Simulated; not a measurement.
# What other settings do to the phonons of YbSb (Fm-3m)

Which inputs matter for the phonons of YbSb (Fm-3m), and which break the run?

Calculated with an electronic-structure code; DFT PBEsol, scalar-relativistic, plane waves, PAW.

## 1. Starting point

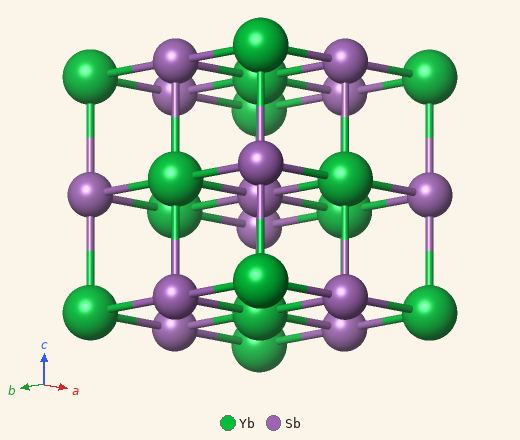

The starting structure, seen from a free direction (ytterbium green, antimony purple). This picture shows the conventional cell, with its axes. Some periodic images of atoms are drawn too.

## 2. Zone-centre response

The cell comes from relaxations at this level that are not shown. The zone centre comes first: it holds the modes that light can see, as far as symmetry allows. No field response is asked, since the mesh shows no gap.

Contents of input.yaml:

```yaml
crystal:
  lattice:
    - [0.0, 3.0522995961, 3.0522995961]
    - [3.0522995961, 0.0, 3.0522995961]
    - [3.0522995961, 3.0522995961, 0.0]
  atoms:
    - { symbol: Yb, position: [0.0, 0.0, 0.0] }
    - { symbol: Sb, position: [0.5, 0.5, 0.5] }
kpoints:
  mp_grid: { grid: [12, 12, 12] }
hamiltonian:
  xc: pbesol
scf:
  occupations: { method: methfessel_paxton, width: 0.2 }
output:
  eigenvalues: true
phonons:
  method: dfpt
```

Started as:

```sh
> dft run input.yaml --threads 4 --pin off --max-ram 14336MiB --backend cpu --events-out ev --progress --plain --runs-dir out
```

Numbers of over 12 decimals in the logs are rounded to 6 here.

Log:

```text
Engine: dft, x86_64-unknown-linux-gnu
Pseudopotentials: kind: paw
Pseudopotential: Yb, paw, valence charge 24, recommended cutoff 420 eV (normal), Yb.paw
Pseudopotential: Sb, paw, valence charge 15, recommended cutoff 420 eV (normal), Sb.paw
Functional definition: PBEsol
  exchange = pbesol_x
  correlation = pbesol_c
Crystal: 2 atoms, lattice volume = 56.874 Å³
Basis set: ecut = 420 eV, 1139 PW (Γ), exchange–correlation on 60×60×60 points (8 copies of the dense FFT grid, shifted against one another)
Bands: 24, of which v1, the nominal top of the filled ones, is band 20 counted from 1 (19 counted from 0)
Symmetry: 48 space group operations
k-points: 163 of 1728 (irreducible under 8 space group operations, time reversal used)
Non-local potential: Yb, projectors of the file, l = 0: 3, l = 1: 2, l = 2: 2, l = 3: 3
Non-local potential: Sb, projectors of the file, l = 0: 2, l = 1: 2, l = 2: 2, l = 3: 2
PAW form: soft (Blöchl's): semilocal exchange-correlation on the pseudo side does not see the compensation charge
PAW frozen core: Yb, regenerated for the run's functional, and the local potential with it (the file was generated under x = pbe(κ = 0.804, μ = 0.219515), c = pbe(β = 0.066725))
PAW frozen core: Sb, regenerated for the run's functional, and the local potential with it (the file was generated under x = pbe(κ = 0.804, μ = 0.219515), c = pbe(β = 0.066725))
PAW one-centre angular grid: Yb, 590 points (default); XC on 64 Gauss nodes
PAW one-centre angular grid: Sb, 590 points (default); XC on 64 Gauss nodes
Initial density: superposition of atomic densities (chi_scale 0.1, normalization cell)
Initial wavefunctions: pseudopotential atomic-orbital guess
Functional: x = pbesol(κ = 0.804, μ = 0.123457), c = pbesol(β = 0.046)
SCF iter   1: F=—  HF=-20086.609516 eV  |F-HF|=—  |Δ(HF+E_count)|=         —  Δρ=8.33e-2  dr2=3.99e0  ethr=3.10e-3  ⟨swp⟩=4.9  Hψ=15850  notcnv=0
preconditioner: auto → Kerker (q_TF=auto, 2.562 Å⁻¹)  [metal: Δε(μ)=0.005 eV  Ē_g=15.733 eV  σ=0.200 eV  W_gap=0.02  n_scr=14 (ndim 8)  ℏωp=30.0 eV  f_vac=0.000  D(μ)=20.13/eV (n_scr^D=530)]
SCF iter   2: F=—  HF=-20086.343816 eV  |F-HF|=—  |Δ(HF+E_count)|=   2.66e-1  S|Δr|=    0.00e0  Δρ=3.05e-2  dr2=6.52e-1  ethr=3.10e-3  ⟨swp⟩=2.1  Hψ=5758  notcnv=0
SCF iter   3: F=—  HF=-20086.278257 eV  |F-HF|=—  |Δ(HF+E_count)|=   6.56e-2  S|Δr|=    0.00e0  Δρ=5.31e-3  dr2=2.09e-2  ethr=1.67e-3  ⟨swp⟩=1.4  Hψ=4269  notcnv=0
SCF iter   4: F=—  HF=-20086.281908 eV  |F-HF|=—  |Δ(HF+E_count)|=   3.65e-3  S|Δr|=    0.00e0  Δρ=4.75e-3  dr2=1.02e-2  ethr=5.35e-5  ⟨swp⟩=2.3  Hψ=7975  notcnv=0
SCF iter   5: F=—  HF=-20086.283218 eV  |F-HF|=—  |Δ(HF+E_count)|=   1.31e-3  S|Δr|=    0.00e0  Δρ=2.56e-3  dr2=4.41e-3  ethr=2.62e-5  ⟨swp⟩=2.0  Hψ=5138  notcnv=0
SCF iter   6: F=—  HF=-20086.283146 eV  |F-HF|=—  |Δ(HF+E_count)|=   7.19e-5  S|Δr|=    0.00e0  Δρ=1.57e-3  dr2=1.43e-3  ethr=1.13e-5  ⟨swp⟩=2.3  Hψ=4884  notcnv=0
SCF iter   7: F=—  HF=-20086.283080 eV  |F-HF|=—  |Δ(HF+E_count)|=   6.65e-5  S|Δr|=    0.00e0  Δρ=1.10e-3  dr2=7.41e-4  ethr=3.66e-6  ⟨swp⟩=1.0  Hψ=3912  notcnv=0
SCF iter   8: F=—  HF=-20086.283038 eV  |F-HF|=—  |Δ(HF+E_count)|=   4.18e-5  S|Δr|=    0.00e0  Δρ=3.81e-4  dr2=8.89e-5  ethr=1.90e-6  ⟨swp⟩=1.0  Hψ=3912  notcnv=0
SCF iter   9: F=—  HF=-20086.283030 eV  |F-HF|=—  |Δ(HF+E_count)|=   7.89e-6  S|Δr|=    0.00e0  Δρ=7.99e-5  dr2=3.60e-6  ethr=2.28e-7  ⟨swp⟩=1.2  Hψ=4222  notcnv=0
SCF iter  10: F=—  HF=-20086.283032 eV  |F-HF|=—  |Δ(HF+E_count)|=   2.03e-6  S|Δr|=    0.00e0  Δρ=2.11e-5  dr2=2.87e-7  ethr=9.24e-9  ⟨swp⟩=1.5  Hψ=4735  notcnv=0
SCF iter  11: F=—  HF=-20086.283032 eV  |F-HF|=—  |Δ(HF+E_count)|=   2.90e-9  S|Δr|=    0.00e0  Δρ=2.30e-6  dr2=2.36e-9  ethr=7.36e-10  ⟨swp⟩=2.2  Hψ=5633  notcnv=0
SCF iter  12: F=—  HF=-20086.283032 eV  |F-HF|=—  |Δ(HF+E_count)|=  5.09e-11  S|Δr|=    0.00e0  Δρ=7.35e-7  dr2=2.65e-10  ethr=6.05e-12  ⟨swp⟩=2.1  Hψ=7124  notcnv=0
SCF iter  13: F=—  HF=-20086.283032 eV  |F-HF|=—  |Δ(HF+E_count)|=  1.13e-10  S|Δr|=    0.00e0  Δρ=1.58e-7  dr2=9.73e-12  ethr=1.00e-12  ⟨swp⟩=6.0  Hψ=24806  notcnv=0
SCF iter  14: F=-20086.283032 eV  HF=-20086.283032 eV  |F-HF|=7.28e-12  |Δ(HF+E_count)|=  7.28e-12  S|Δr|=    0.00e0  Δρ=6.31e-8  dr2=1.05e-12  ethr=1.00e-12  ⟨swp⟩=6.5  Hψ=20028  notcnv=0
SCF 1 converged in 14 iterations: F = -20086.283032 eV  dr2 = 1.05e-12
  greatest PAW one-centre occupation: 0.997 electrons in one spin orbital (limit 2), on the Yb atom at site 0 (counted from 0), in its partial waves of l = 0
DFPT response loops at Γ: preconditioner auto → Kerker (q_TF=auto, 2.562 Å⁻¹) (partly filled bands, converged f_vac=0.000); β = 1.00, the filter's whole step (`scf.mixing.beta` (0.50) is not read by the response loops under this deck's `scf.mixing.preconditioner`; to damp them name `kerker` or `kerker_dos`, under which they read `scf.mixing.beta`, and type it under 1.00, their step now; both keys bind the ground state too); Broyden in place of MSR1
SCF converged after 14 iterations
Stability not checked: this state was not tested for a lower state beside it, because cold or Methfessel-Paxton smearing, or corrected tetrahedra, fill the levels in a way that the test cannot read (fill_not_monotonic; see scf.lower_state_search)
Free energy (F): -20086.283032 eV
Harris-Foulkes:  -20086.283032 eV  (|F-HF|=7.28e-12)
Internal energy: -20086.385831 eV  (E = F + TS)
E sigma→0 (E₀):  -20086.308732 eV
Entropy (-TS):   0.102799 eV (51.399 meV/atom)
Fermi energy:    11.111367 eV
--- Per-component energies (eV) ---
  E_band       = -113.485938
  E_kinetic    = 569.791762
  E_local      = -7632.933856  (includes V_loc(G=0)·N_el)
  E_nonlocal   = 907.172347
  E_hartree    = 3358.463678
  E_xc         = -302.969721
  E_vxc        = -303.954648  (∫ρ·V_xc dr)
  E_paw        = -11730.645671  (= ΣΔE_a)
  E_vpaw       = -370.488871  (= ΣTr[D̂ρ^β])
  E_aug_tail   = 0.000001  (compensation charges beyond the density's cutoff)
  E_ewald      = -5256.725422
  E_core_change = 1.461051  (= ΣΔE_core)
  E_smearing   = 0.102799  (= −TS)
  E_closure    = -0.000000  (closes the sum)
  Σ components = -20086.283032   (vs F -20086.283032, Δ=0.00e0)
--- Band table (eV; the first three rows and the last of 163) ---
  k-point 0: bands = [... 16 lower, 10.9113, 12.8109, 12.8109, 12.8109, 13.7062, 13.7062, 13.7062, 14.6110]
  k-point 1: bands = [... 16 lower, 10.9114, 12.0647, 12.4144, 12.4144, 13.8792, 13.8792, 13.9583, 15.0567]
  k-point 2: bands = [... 16 lower, 10.9119, 11.2188, 11.8000, 11.8000, 14.0771, 14.1913, 14.1913, 16.0129]
  k-point 162: bands = [... 16 lower, 10.8765, 10.8765, 10.9445, 10.9675, 14.9677, 15.0185, 15.0185, 17.0568]
--- Phonons (Γ-DFPT): 2 representative perturbations + reference, on 163 of 1728 k-points (Σ response iterations 6) ---
  k mesh reduced under 8 symmetry operations, with k and −k counted as one. Each operation leaves every solved perturbation unchanged. A smaller set is not used because it would not reduce the number of displacements times k-points to solve
  ASR residual: 4.757e-5 → 0.000e0 eV/Å²; symmetrization residual: 3.221e-5 eV/Å²
  ASR residual per site (eV/Å²): 8.62e-7 4.76e-5
  Γ frequencies (cm⁻¹): 0.00 0.00 0.00 139.92 139.92 139.92
  non-analytic LO–TO correction: not included (Born effective charges unavailable; polar crystals: no LO–TO splitting at Γ)
```

Elapsed: 13 s, on 4 threads of Intel Xeon Platinum 8488C (Sapphire Rapids), shared host; peak memory 1 GiB.

Reading the cycles: dr2 is the Hartree energy of the density residual (eV), the measure of convergence; HF is the Harris–Foulkes estimate of the energy, which meets the free energy F at convergence.

This step gave:

- volume per atom: 28.44 Å³
- gap on the k-mesh: 0 eV
- sum-rule residual before enforcement: 4.76e-5 eV/Å²
- point group: m-3m
- highest optical mode at the zone centre (no LO-TO term): 139.9 cm⁻¹
- lowest optical zone-centre mode: 139.9 cm⁻¹

Patterns of degenerate modes are one choice out of their space. The modes at Γ (shares of kinetic energy by element, %):

```
mode  frequency (cm⁻¹)  symmetry  Yb %  Sb %
   1               0.0  acoustic    59    41
   2               0.0  acoustic    59    41
   3               0.0  acoustic    59    41
   4             139.9       T1u    41    59
   5             139.9       T1u    41    59
   6             139.9       T1u    41    59
```

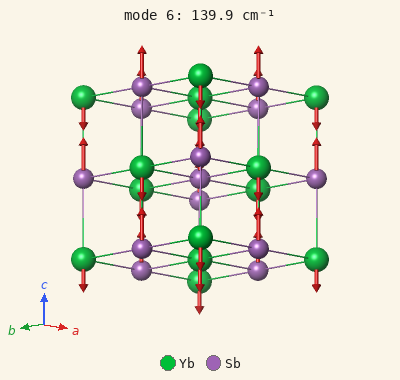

Displacement patterns of mode 6 at Γ; arrows are exaggerated. Some periodic images of atoms are drawn too.

Before it was imposed, the acoustic sum rule was missed by 4.8e-5 eV/Å². Small misses are needed for a sound result but don't prove that mesh and cutoff are converged. The lowest optical mode is real, 140 cm⁻¹.

## 3. The dispersion

Stability and thermal properties need the whole zone. Linear response on a 4×4×4 q mesh gives force constants as far as a supercell of that size would.

input.yaml: that of step 2 with these lines changed.

```diff
@@ -18 +18,8 @@
   method: dfpt
+  qmesh: [4, 4, 4]
+  temperatures: { t_max: 1000, t_step: 50 }
+  qpath:
+    path:
+      - [[0.0, 0.0, 0.0], [0.5, 0.0, 0.5], [0.625, 0.25, 0.625]]
+      - [[0.375, 0.375, 0.75], [0.0, 0.0, 0.0], [0.5, 0.5, 0.5], [0.5, 0.25, 0.75], [0.5, 0.0, 0.5]]
+    npoints: 10
```

Log:

```text
[...]
Crystal: 2 atoms, lattice volume = 56.874 Å³
Basis set: ecut = 420 eV, 1139 PW (Γ), exchange–correlation on 60×60×60 points (8 copies of the dense FFT grid, shifted against one another)
Bands: 24, of which v1, the nominal top of the filled ones, is band 20 counted from 1 (19 counted from 0)
Symmetry: 48 space group operations
k-points: 72 of 1728
[...]
SCF iter   1: F=—  HF=-20086.609504 eV  |F-HF|=—  |Δ(HF+E_count)|=         —  Δρ=8.33e-2  dr2=3.99e0  ethr=3.10e-3  ⟨swp⟩=4.8  Hψ=7000  notcnv=0
[...]
SCF iter  14: F=-20086.283032 eV  HF=-20086.283032 eV  |F-HF|=7.28e-12  |Δ(HF+E_count)|=  3.64e-12  S|Δr|=    0.00e0  Δρ=7.65e-8  dr2=1.97e-12  ethr=1.00e-12  ⟨swp⟩=6.5  Hψ=8834  notcnv=0
SCF 1 converged in 14 iterations: F = -20086.283032 eV  dr2 = 1.97e-12
[...]
phonons: the bands overlap, so this run is a metal and interpolates without the dipole-dipole term. If the crystal is really an insulator or semiconductor, its LO-TO splitting is missing
NSCF: frozen V_eff on 72 k-points
WARN: eigensolver did not converge in 11 slots of this pass, the one above among them; of largest residual over every band (k=51): 1 band(s) unlocked (lowest unlocked band 23, counted from 0; max residual 6.87e-3 eV among the unlocked bands, 6.87e-3 eV over every band); of lowest unlocked band (k=4): band 23
[...]
DFPT response loops at q = (0, 0, 0) (fractional): preconditioner auto → Kerker (q_TF=auto, 2.562 Å⁻¹) (partly filled bands, converged f_vac=0.000); β = 1.00, the filter's whole step (`scf.mixing.beta` (0.50) is not read by the response loops under this deck's `scf.mixing.preconditioner`; to damp them name `kerker` or `kerker_dos`, under which they read `scf.mixing.beta`, and type it under 1.00, their step now; both keys bind the ground state too); Broyden in place of MSR1
[...]
SCF converged after 14 iterations
[...]
Free energy (F): -20086.283032 eV
[...]
Internal energy: -20086.385831 eV  (E = F + TS)
E sigma→0 (E₀):  -20086.308732 eV
Entropy (-TS):   0.102799 eV (51.399 meV/atom)
Fermi energy:    11.111367 eV
[...]
--- Band table (eV; the first three rows and the last of 72) ---
  k-point 0: bands = [... 16 lower, 10.9113, 12.8109, 12.8109, 12.8109, 13.7062, 13.7062, 13.7062, 14.6110]
  k-point 1: bands = [... 16 lower, 10.9114, 12.0647, 12.4144, 12.4144, 13.8792, 13.8792, 13.9583, 15.0567]
  k-point 2: bands = [... 16 lower, 10.9119, 11.2188, 11.8000, 11.8000, 14.0771, 14.1913, 14.1913, 16.0129]
  k-point 71: bands = [... 16 lower, 10.8765, 10.8765, 10.9445, 10.9675, 14.9677, 15.0185, 15.0185, 17.0568]
--- Phonons (Γ-DFPT): 2 representative perturbations + reference (Σ response iterations 6) ---
  ASR residual: 6.672e-5 → 0.000e0 eV/Å²; symmetrization residual: 2.575e-5 eV/Å²
  ASR residual per site (eV/Å²): 2.48e-5 6.67e-5
  Γ frequencies (cm⁻¹): 0.00 0.00 0.00 139.92 139.92 139.92
--- Phonons (arbitrary-q DFPT): 8 irreducible q on the 4×4×4 mesh ---
  q = [0.0000, 0.0000, 0.0000] (star 1, of the zone-centre solve; hermiticity 1.00e-5, symmetrization 5.56e-12): -0.00 -0.00 0.00 139.92 139.92 139.92
  q = [0.0000, 0.0000, 0.2500] (star 8, 2 solved perturbations on 936 of 1728 k-point pairs; hermiticity 1.05e-5, symmetrization 5.57e-12): 51.41 51.41 59.16 128.77 128.77 129.73
[...]
q = [0.0000, 0.2500, 0.2500] (star 6, 4 solved perturbations in 1608 linear systems a pass and spin channel, the states on 510 of 1728 k-point pairs; hermiticity 8.02e-6, symmetrization 9.36e-13): 23.93 23.93 92.66 104.62 140.38 140.38
[...]
sum rule: each row above includes the acoustic sum rule's correction from the zone centre's row sums; it moved no ω² by more than (0.39 cm⁻¹)²
  mesh force constants: q→R imaginary residual 6.49e-18; ASR residual 6.672e-5 → 0.000e0 eV/Å²; symmetrization residual 5.329e-15 eV/Å²
  interpolated dispersion: 62 rows × 6 modes
  density of states and harmonic sums: on the 20×20×20 q-mesh, interpolated from the force constants of a 4×4×4 supercell (no non-analytic term)
  largest difference from the sums on the solved wave vectors: F 1.59e-2 eV, S 1.99e-5 and C_V 4.01e-6 eV/K
  zero-point energy: 0.034650 eV/cell   skipped modes (ω ≤ 0): 3   left out of the sums: 6.25e-5 of the cell's modes: C_V's classical limit lies that fraction below 3 k_B per atom; for a crystal, a wire or a layer, F and S can be off by more, and a phonons.interpolated_qmesh denser along its periods is the remedy for the sampling
```

The job ended after 7 min (4 threads; peak memory 5.6 GiB).

This step gave:

- sum-rule residual before enforcement: 6.67e-5 eV/Å²
- lowest frequency on the path: 0 cm⁻¹
- highest frequency on the path or at a solved wavevector: 141.6 cm⁻¹
- mean frequency: 93.2 cm⁻¹
- Debye temperature (second moment): 186 K
- logarithmic mean frequency: 83.9 cm⁻¹
- lowest mode on the q mesh (acoustic modes at Γ apart): 23.93 cm⁻¹
- zero-point energy per atom: 17.32 meV
- heat capacity at 300 K: 24.47 J/(mol atoms K)
- vibrational entropy at 300 K: 47.88 J/(mol atoms K)

Frequencies (cm⁻¹) solved at each irreducible wavevector; negative means imaginary. Frequencies by wavevector, by row:

```csv
q in reciprocal lattice units,star,mode 1,mode 2,mode 3,mode 4,mode 5,mode 6
0 0 0,1,0,0,0,139.9,139.9,139.9
0 0 0.25,8,51.4,51.4,59.2,128.8,128.8,129.7
0 0 -0.5,4,88.9,88.9,98.5,104.5,104.5,105.5
0 0.25 0.25,6,23.9,23.9,92.7,104.6,140.4,140.4
0 0.25 -0.5,24,58.6,60.4,65.3,127.5,128.2,129.8
0 0.25 -0.25,12,32.8,89,95.4,102.5,104.8,140
0 -0.5 -0.5,3,38.5,38.5,48.1,139.6,139.6,141.6
0.25 -0.5 -0.25,6,40.3,40.3,91.5,100.2,139.9,139.9
```

Symmetry leaves 8 wavevectors to solve. The lowest mode among them, the acoustic zeros apart, lies at q = (0, 0.25, 0.25) and is real, 23.9 cm⁻¹.

(Continued in part 2 of 2.)

[Logs are printed without paths, hosts, clocks, repeated set-up lines and the standing remarks that a program may print on its own settings, such as how far it seeks lower states.]

[Hosts, paths, dates, database ids (printed as entryN), source tags and the programs' standing remarks are cut or masked in the printed files.]
